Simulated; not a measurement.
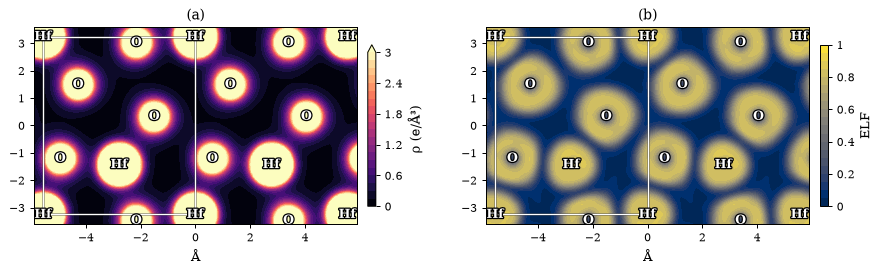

*HfO2. (a) valence pseudo-density; (b) electron localisation function on the (010) plane of the conventional cell.*

Space group Pnma; a structure from a database of computed crystals, not necessarily the ambient phase.

These are results of an electronic-structure code, Kohn-Sham DFT of a periodic cell, revPBE with D3(BJ), built-in PAW, not measurements.

In a PAW calculation such maps are meaningful between the atoms, not at the nuclei.

```cif
data_structure
_symmetry_space_group_name_H-M 'P 1'
_symmetry_Int_Tables_number 1
_cell_length_a 5.5546
_cell_length_b 3.3219
_cell_length_c 6.4923
_cell_angle_alpha 90.000
_cell_angle_beta 90.000
_cell_angle_gamma 90.000
_cell_volume 119.79
loop_
_atom_site_label
_atom_site_type_symbol
_atom_site_fract_x
_atom_site_fract_y
_atom_site_fract_z
_atom_site_occupancy
Hf1 Hf 0.74789 0.75000 0.60980 1
Hf2 Hf 0.25211 0.25000 0.39020 1
Hf3 Hf 0.24789 0.75000 0.89020 1
Hf4 Hf 0.75211 0.25000 0.10980 1
O1 O 0.64012 0.25000 0.42457 1
O2 O 0.35988 0.75000 0.57543 1
O3 O 0.14012 0.25000 0.07543 1
O4 O 0.85988 0.75000 0.92457 1
O5 O 0.52273 0.25000 0.83979 1
O6 O 0.47727 0.75000 0.16021 1
O7 O 0.02273 0.25000 0.66021 1
O8 O 0.97727 0.75000 0.33979 1
```

Question: What do the fields say about this system?

Answer: The plane passes through Hf and O nuclei. Hf–O (2.14 Å): the density is about 0.66 e/Å³ at the midpoint; the ELF peaks at about 0.85 in the valence shell of O, 0.6 Å from its nucleus, and drops to about 0.15 between the two atoms: no shared electron pair shows on this line. Between the atoms the lowest density in this plane is 0.07 e/Å³. The features right at Hf lie inside the PAW spheres, where the map follows smoothed inner orbitals and isn't to be read closely.

Question: Does the calculation give a band gap?

Answer: It is gapped, with a Kohn–Sham gap of 3.5 eV on the k-point mesh (the band edges may lie off the mesh, which would make the gap smaller).

Timing: a run of the revPBE+D3(BJ) cell relaxation behind this (12 atoms in its input) took 74 s (wall time) on 4 threads of Arm Neoverse V2, with a peak memory of 0.78 GiB. The command was `dft run input.yaml --threads 4 --pin off --max-ram 11264MiB --backend cpu --events-out ev --progress --plain --runs-dir out`. The host was shared, and the program was a development build.
